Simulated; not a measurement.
# Fe₃C: which moments are parallel?

Fe₃C (space group P6₃22, No. 182). Collinear spins, PBEsol. Arrows show the moments; their direction in space is only a way to draw them. Other atoms are drawn small. Thin lines mark a cell that repeats in the calculation.

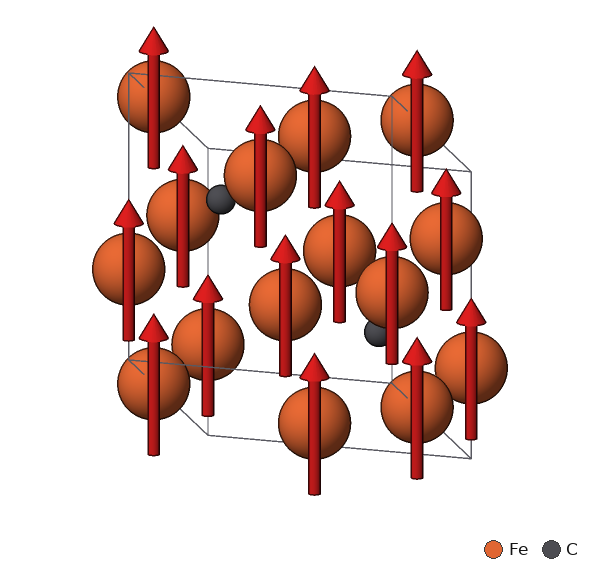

The Fe atoms carry 1.83 μB each, as the program attributes them to the atoms. Weaker moments, up to 0.12 μB on C, have no arrow. All Fe moments point the same way: the order is ferromagnetic. Whether this order is the lowest in energy takes runs of other orders to tell.

Measured cost: 47 s on 4 threads of Arm Neoverse V2, shared host (SCF, PBEsol, spin-polarised, Fe3C, 8 atoms, k-mesh 12×12×10, cutoff 420 eV).
